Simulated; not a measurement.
Consider Fe.

Input file:

```
crystal:
  lattice:
    - [2.4341575853, 0.0, 0.0]
    - [-1.2170787927, 2.1080423057, 0.0]
    - [0.0, 0.0, 3.84193447]
  atoms:
    - { symbol: Fe, position: [0.6666666667, 0.3333333333, 0.75], spin: 3.0 }
    - { symbol: Fe, position: [0.3333333333, 0.6666666667, 0.25], spin: 3.0 }
hamiltonian:
  xc: blyp
  pseudopotentials: { kind: paw }
magnetization:
  spin_polarized: true
kpoints:
  mp_grid: { grid: [12, 12, 7] }
scf:
  occupations: { method: fermi_dirac, width: 0.05 }
output:
  forces: true
  stress: true
  write_density: true
  write_potential: true
  elf: true
  volumetric_format: npy
relax:
  f_tol: 0.01
  max_steps: 40
  cell: { stress_tol: 0.05 }
```

Launched as:

```sh
dft run input.yaml --threads 2 --pin off --max-ram 5120MiB --backend cpu --events-out ev --progress --plain --runs-dir out
```

Below, planes, directions and counts refer to the conventional cell (a = 2.49 Å, b = 2.49 Å, c = 3.94 Å, α = 90.00°, β = 90.00°, γ = 120.00°).

The fields are those of the relaxed geometry.

Space group P6₃/mmc; a structure from a database of computed crystals, not necessarily the ambient phase; the program warned that a starting moment wasn't kept; spin-polarised, but the moments vanished.

Level of theory: the program Kohn-Sham DFT of a periodic cell, BLYP, built-in PAW.

### Predict the valence pseudo-density and electron localisation function between the atoms.

Fe–Fe (2.49 Å): ρ at the midpoint is about 0.35 e/Å³; the ELF is about 0.30 at the midpoint: no localised pair shows between them.

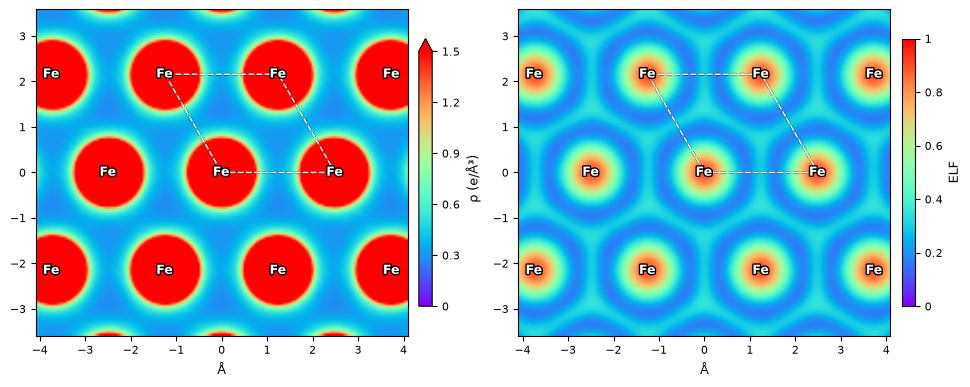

Computed valence pseudo-density and electron localisation function on the (001) plane of the conventional cell, in this order. 

The BLYP cell relaxation behind this (2 atoms in its input) took 21 s of wall time on 2 threads of Arm Neoverse V1, with a peak memory of 0.35 GiB. The host was shared, so the time is rough. The program was a development build.
